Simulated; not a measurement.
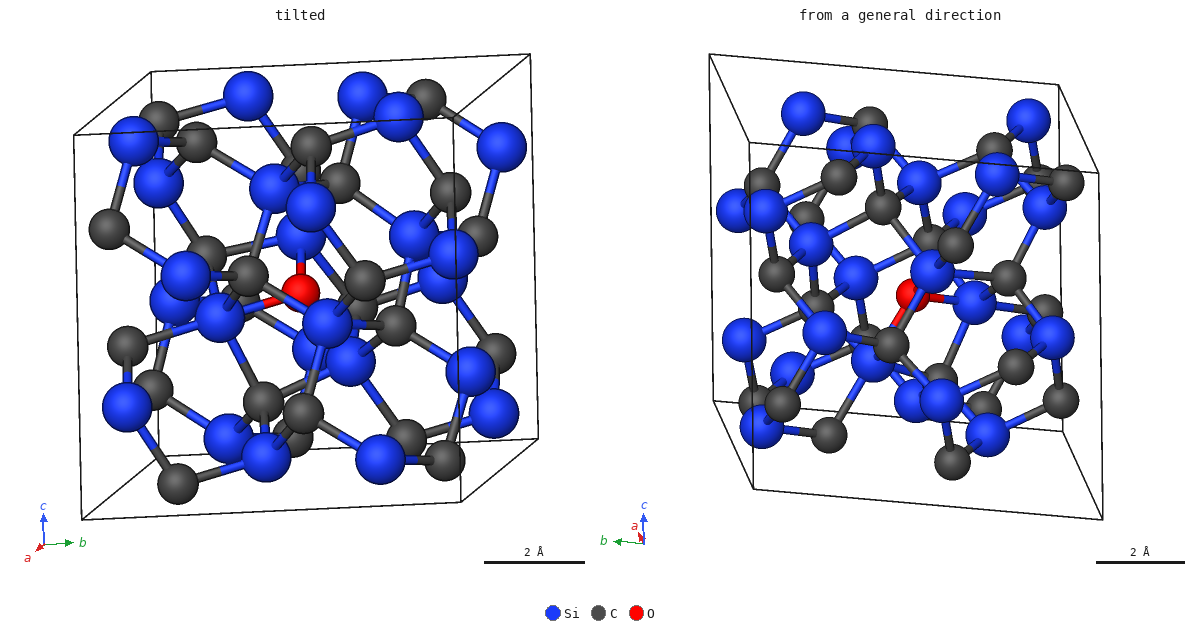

This ball-and-stick model is shown slightly off an axis and from a general direction. The supercell is outlined; an atom on or near a face, edge or corner is repeated at each equivalent position. The host is SiC, in a cell of 48 sites, and the cell carries a charge of -2.

Which defect is modelled here, and what are its neighbours?

An interstitial oxygen atom. It is bonded to three Si in a trigonal pyramidal arrangement at about 1.7 Å.

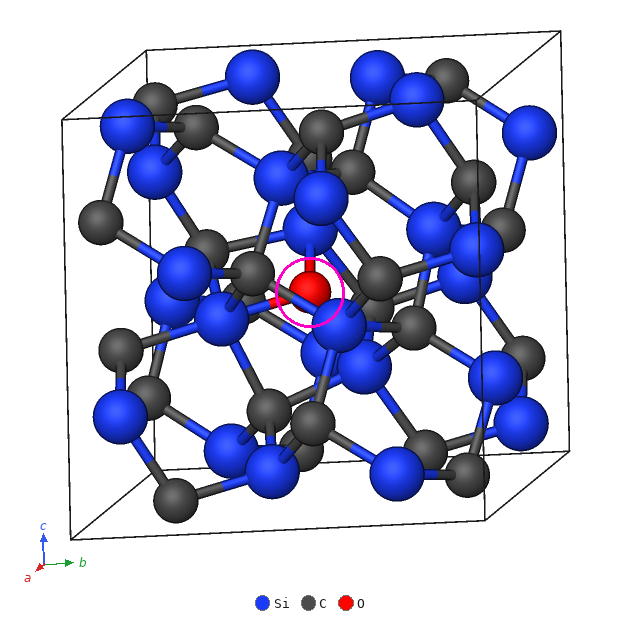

The same cell with a ring at the defect's site.

The atoms were relaxed in the host's cell with the program, DFT PBE, scalar-relativistic, plane waves, PAW.

Timing: the PBE relaxation behind this (49 atoms in its input) needed 14 s on 4 threads of Arm Neoverse N1, with a peak memory of 0.56 GiB. The machine was shared with other jobs. The program was a development build.
